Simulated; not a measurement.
**ZnAu: energies, forces and stress near the listed structure**

How do energy, forces, pressure and gap of ZnAu change under further strains and shifts, swapped elements, distortions that keep the symmetry? Each case is one self-consistent run.

Method: DFT PBE, scalar-relativistic, plane waves, PAW.

2 further runs of the same task are left out: 1 that didn't finish, 1 set aside as unsound or not needed.

**1. The structure to begin with**

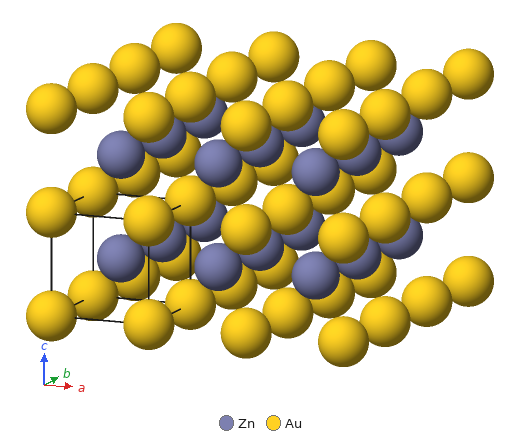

The starting structure, seen slightly off an axis (zinc blue, gold amber). 3×3×2 cells are drawn. Atoms on the faces are drawn again on the opposite ones.

Coordinates:

```
Zn Au
1.0
     3.14700    0.00000    0.00000
     0.00000    3.14700    0.00000
     0.00000    0.00000    3.14700
Zn Au
1 1
Direct
  0.50000 0.50000 0.50000
  0.00000 0.00000 0.00000
```

The structure comes from the Crystallography Open Database.

**2. A change within the space group**

The change: strain xx, yy, zz, yz, xz, xy = +4.6, +4.6, +4.6, +0.0, +0.0, +0.0 %.

Contents of input.yaml:

```yaml
crystal:
  lattice:
    - [3.29220258, 0.0, 0.0]
    - [0.0, 3.29220258, 0.0]
    - [0.0, 0.0, 3.29220258]
  atoms:
    - { symbol: Zn, position: [0.5, 0.5, 0.5] }
    - { symbol: Au, position: [0.0, 0.0, 0.0] }
basis:
  ecutwfc: 420
kpoints:
  mp_grid: { grid: [14, 14, 14] }
hamiltonian:
  xc: pbe
scf:
  occupations: { method: gaussian, width: 0.1 }
output:
  forces: true
  stress: true
  eigenvalues: true
  populations: true
  write_density: true
  write_potential: true
  elf: true
  volumetric_format: npy
```

On the command line:

```sh
dft run input.yaml --threads 1 --pin off --max-ram 1331MiB --backend cpu --events-out ev --progress --plain --runs-dir out
```

Output, shortened:

```text
Warning: RAYON_NUM_THREADS=1 ignored (pool sized by the plan → 1); use --threads N
[...]
Pseudopotentials: kind: paw
Pseudopotential: Zn, paw, valence charge 12, recommended cutoff 420 eV (normal), Zn.paw
Pseudopotential: Au, paw, valence charge 19, recommended cutoff 420 eV (normal), Au.paw
Functional definition: PBE
[...]
Crystal: 2 atoms, lattice volume = 35.683 Å³
Basis set: ecut = 420 eV, 739 PW (Γ), exchange–correlation on 48×48×48 points (8 copies of the dense FFT grid, shifted against one another)
Bands: 20, of which v1, the nominal top of the filled ones, is band 16 counted from 1 (15 counted from 0)
Symmetry: 48 space group operations
Space group: Pm-3m (ITA 221), of the structure as read, at distance tolerance 3.3e-5 Å
k-points: 120 of 2744
[...]
SCF iter   1: F=—  HF=-16468.679635 eV  |F-HF|=—  |Δ(HF+E_count)|=         —  Δρ=1.32e-3  dr2=6.89e-4  ethr=1.77e-3  ⟨swp⟩=5.2  Hψ=10027  notcnv=0
[...]
SCF iter   6: F=-16468.680602 eV  HF=-16468.680602 eV  |F-HF|=2.48e-9  |Δ(HF+E_count)|=   2.27e-8  Δρ=5.16e-6  dr2=6.96e-9  ethr=3.23e-10  ⟨swp⟩=9.0  Hψ=14861  notcnv=0
[...]
SCF converged after 6 iterations
Free energy (F): -16468.680602 eV
[...]
E sigma→0 (E₀):  -16468.678953 eV
Entropy (-TS):   -0.003297 eV (-1.649 meV/atom)
Fermi energy:    14.219260 eV
[...]
--- Forces (eV/Å), atoms counted from 1 ---
  atom   1  Zn     0.00000000     0.00000000     0.00000000
  atom   2  Au    -0.00000000    -0.00000000    -0.00000000
[...]
--- Stress (GPa, compression-positive) ---
       -8.644415       0.000000       0.000000
        0.000000      -8.644415       0.000000
        0.000000       0.000000      -8.644415
  P = ⅓ Tr σ = -8.6444 GPa (-86.444 kbar)
--- Band table (eV; the first three rows and the last of 120) ---
  k-point 0: bands = ["-91.4938", "-42.9133", "-42.9133", "-42.9133", "4.8245", "6.6769", "6.6769", "7.1094", "7.1094", "7.1094", "9.3391", "9.3391", "10.7524", "10.7524", "10.7524", "19.0429", "19.0429", "19.0429", "21.5056", "25.4324"]
[...]
--- Löwdin populations: 2 sites ---
  site symbol       q [e]
     0     Zn     11.2024
     1     Au     19.1890
  spilling = 0.019632 (of n_electrons = 31.000000)
```

It took 6.2 s on 1 thread of an Arm CPU, shared host; peak memory 0.34 GiB.

By site:

| atom | Löwdin electrons |
| --- | --- |
| Zn1 | 11.20 |
| Au2 | 19.19 |

The Löwdin counts miss 0.61 of the 31 electrons, which the atomic orbitals do not span, so they are no charges.

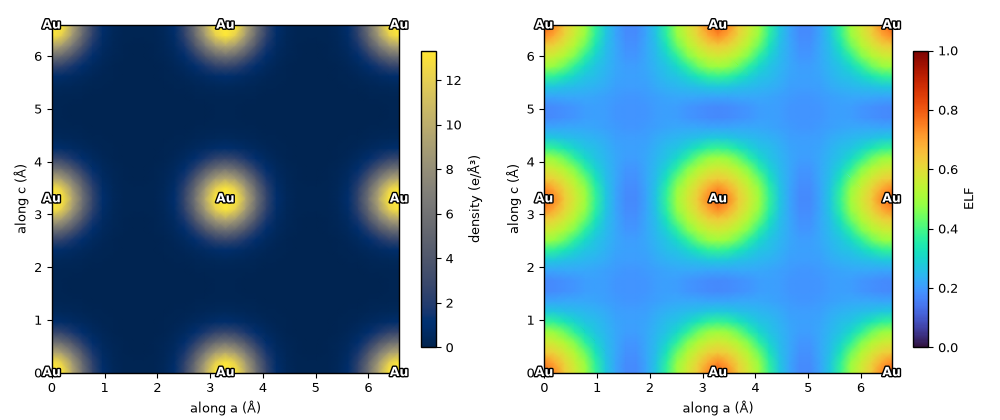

Density (left) and ELF (right) in a lattice plane of the grid's cell (edges 3.29 and 3.29 Å, at 0.000 of the third edge), which holds Au. Only atoms in the plane are labelled; the density scale stops at 13.33 e/Å³. Both are smooth fields of the valence electrons: close to the nuclei they are not physical.

**3. Changing settings: mp_grid.shift [0.5, 0.5, 0.5]**

Edit input.yaml of step 2 so:

```diff
@@ -11,3 +11,3 @@
 kpoints:
-  mp_grid: { grid: [14, 14, 14] }
+  mp_grid: { grid: [14, 14, 14], shift: [0.5, 0.5, 0.5] }
 hamiltonian:
@@ -18,8 +18,3 @@
   forces: true
+  eigenvalues: true
   stress: true
-  eigenvalues: true
-  populations: true
-  write_density: true
-  write_potential: true
-  elf: true
-  volumetric_format: npy
```

On the command line:

```sh
dft run input.yaml --threads 1 --pin off --max-ram 1331MiB --backend cpu --events-out ev --progress --plain --runs-dir out
```

Output, shortened:

```text
Warning: RAYON_NUM_THREADS=1 ignored (pool sized by the plan → 1); use --threads N
[...]
[... 4 set-up lines as earlier in the session ...]
[...]
Crystal: 2 atoms, lattice volume = 35.683 Å³
Basis set: ecut = 420 eV, 739 PW (Γ), exchange–correlation on 48×48×48 points (8 copies of the dense FFT grid, shifted against one another)
Bands: 20, of which v1, the nominal top of the filled ones, is band 16 counted from 1 (15 counted from 0)
[... 2 set-up lines as earlier in the session ...]
k-points: 84 of 2744
[...]
SCF iter   1: F=—  HF=-16468.687138 eV  |F-HF|=—  |Δ(HF+E_count)|=         —  Δρ=1.35e-3  dr2=6.59e-4  ethr=1.77e-3  ⟨swp⟩=5.2  Hψ=7051  notcnv=0
[...]
SCF iter   6: F=-16468.688131 eV  HF=-16468.688131 eV  |F-HF|=2.27e-9  |Δ(HF+E_count)|=   3.23e-8  Δρ=6.18e-6  dr2=2.83e-9  ethr=2.15e-10  ⟨swp⟩=4.1  Hψ=6528  notcnv=0
[...]
SCF converged after 6 iterations
Free energy (F): -16468.688131 eV
[...]
E sigma→0 (E₀):  -16468.687438 eV
Entropy (-TS):   -0.001387 eV (-0.693 meV/atom)
Fermi energy:    14.215608 eV
[...]
--- Forces (eV/Å), atoms counted from 1 ---
  atom   1  Zn     0.00000000    -0.00000000     0.00000000
  atom   2  Au    -0.00000000     0.00000000    -0.00000000
[...]
--- Stress (GPa, compression-positive) ---
       -8.802086       0.000000      -0.000000
        0.000000      -8.802086       0.000000
       -0.000000       0.000000      -8.802086
  P = ⅓ Tr σ = -8.8021 GPa (-88.021 kbar)
--- Band table (eV; the first three rows and the last of 84) ---
  k-point 0: bands = ["-91.4963", "-42.9159", "-42.9159", "-42.9159", "4.8851", "6.6847", "6.6847", "7.1027", "7.1027", "7.1121", "9.3445", "9.3445", "10.7054", "10.7327", "10.7327", "18.7177", "18.9680", "18.9680", "22.0097", "25.5570"]
[...]
```

Run time: 3.4 s. Hardware: 1 thread of an Arm CPU, shared host; peak memory 0.33 GiB.

| run | ending | energy change | pressure (GPa) | gap (eV) | force (eV/Å) | cycles | time |
| --- | --- | --- | --- | --- | --- | --- | --- |
| step 2 | converged | 0 | -8.6 | 0.00 | 0.00 | 6 | 6.2 s |
| variant | converged | -3.8 meV/atom | -8.8 | 0.00 | 0.00 | 6 | 3.4 s |

Changing the k-point mesh moves the energy by -3.8 meV/atom. Sampling errors of the energy have no fixed sign.

**4. One element swapped, cell strained: Au → W, first probe**

Against the listed cell: W takes all sites of Au, and lengths are scaled by 1.060 as a first guess of the size; strain xx, yy, zz, yz, xz, xy = +0.7, +0.7, +0.7, +0.0, +0.0, +0.0 %.

Contents of input.yaml:

```yaml
crystal:
  lattice:
    - [3.3612120452, 0.0, 0.0]
    - [0.0, 3.3612120452, 0.0]
    - [0.0, 0.0, 3.3612120452]
  atoms:
    - { symbol: Zn, position: [0.5, 0.5, 0.5] }
    - { symbol: W, position: [0.0, 0.0, 0.0] }
basis:
  ecutwfc: 420
kpoints:
  mp_grid: { grid: [6, 6, 6] }
hamiltonian:
  xc: pbe
scf:
  occupations: { method: gaussian, width: 0.1 }
output:
  forces: true
  stress: true
  eigenvalues: true
```

On the command line:

```sh
dft run input.yaml --threads 1 --pin off --max-ram 1331MiB --backend cpu --events-out ev --progress --plain --runs-dir out
```

Output, shortened:

```text
[...]
SCF converged after 6 iterations
Free energy (F): -13701.664319 eV
[...]
E sigma→0 (E₀):  -13701.656525 eV
Entropy (-TS):   -0.015589 eV (-7.795 meV/atom)
Fermi energy:    12.936504 eV
[...]
--- Forces (eV/Å), atoms counted from 1 ---
  atom   1  Zn     0.00000000    -0.00000000    -0.00000000
  atom   2  W     -0.00000000     0.00000000    -0.00000000
[...]
--- Stress (GPa, compression-positive) ---
      -28.039414       0.000000       0.000000
        0.000000     -28.039414       0.000000
        0.000000       0.000000     -28.039414
  P = ⅓ Tr σ = -28.0394 GPa (-280.394 kbar)
--- Band table (eV; the first three rows and the last of 20) ---
  k-point 0: bands = ["-61.4140", "-25.5061", "-25.5061", "-25.5061", "4.4447", "5.9599", "5.9599", "6.2771", "6.2771", "6.2771", "11.1821", "11.1821", "14.3932", "14.3932", "14.3932", "18.1286", "18.1286"]
[...]
```

Run time: 1.1 s. Hardware: 1 thread of an Arm CPU, shared host; peak memory 0.28 GiB.

**5. Substitution of an element, cell strained: Au → W**

Edit input.yaml of step 4 so:

```diff
@@ -11,3 +11,3 @@
 kpoints:
-  mp_grid: { grid: [6, 6, 6] }
+  mp_grid: { grid: [12, 12, 12] }
 hamiltonian:
```

On the command line:

```sh
dft run input.yaml --threads 1 --pin off --max-ram 1331MiB --backend cpu --events-out ev --progress --plain --runs-dir out
```

Output, shortened:

```text
Warning: RAYON_NUM_THREADS=1 ignored (pool sized by the plan → 1); use --threads N
[...]
[... 2 set-up lines as earlier in the session ...]
Pseudopotential: W, paw, valence charge 14, recommended cutoff 420 eV (normal), W.paw
[... 1 set-up line as earlier in the session ...]
[...]
Crystal: 2 atoms, lattice volume = 37.974 Å³
Basis set: ecut = 420 eV, 739 PW (Γ), exchange–correlation on 48×48×48 points (8 copies of the dense FFT grid, shifted against one another)
Bands: 17, of which v1, the nominal top of the filled ones, is band 13 counted from 1 (12 counted from 0)
[... 1 set-up line as earlier in the session ...]
Space group: Pm-3m (ITA 221), of the structure as read, at distance tolerance 3.4e-5 Å
k-points: 84 of 1728
[...]
SCF iter   1: F=—  HF=-13701.669908 eV  |F-HF|=—  |Δ(HF+E_count)|=         —  Δρ=4.23e-3  dr2=6.34e-3  ethr=1.77e-3  ⟨swp⟩=5.2  Hψ=7302  notcnv=0
[...]
SCF iter   6: F=-13701.668610 eV  HF=-13701.668610 eV  |F-HF|=7.47e-9  |Δ(HF+E_count)|=   5.70e-7  Δρ=7.36e-6  dr2=8.26e-9  ethr=3.85e-10  ⟨swp⟩=3.8  Hψ=5915  notcnv=0
[...]
SCF converged after 6 iterations
Free energy (F): -13701.668610 eV
[...]
E sigma→0 (E₀):  -13701.662919 eV
Entropy (-TS):   -0.011383 eV (-5.691 meV/atom)
Fermi energy:    12.905743 eV
[...]
--- Forces (eV/Å), atoms counted from 1 ---
  atom   1  Zn     0.00000000     0.00000000     0.00000000
  atom   2  W     -0.00000000     0.00000000     0.00000000
[...]
--- Stress (GPa, compression-positive) ---
      -27.673138       0.000000       0.000000
        0.000000     -27.673138       0.000000
        0.000000       0.000000     -27.673138
  P = ⅓ Tr σ = -27.6731 GPa (-276.731 kbar)
--- Band table (eV; the first three rows and the last of 84) ---
  k-point 0: bands = ["-61.4186", "-25.5085", "-25.5085", "-25.5085", "4.4438", "5.9659", "5.9659", "6.2845", "6.2845", "6.2845", "11.1891", "11.1891", "14.3941", "14.3941", "14.3941", "18.1258", "18.1258"]
[...]
```

Run time: 3.1 s. Hardware: 1 thread of an Arm CPU, shared host; peak memory 0.33 GiB.

(Part 1 of 2 ends here.)
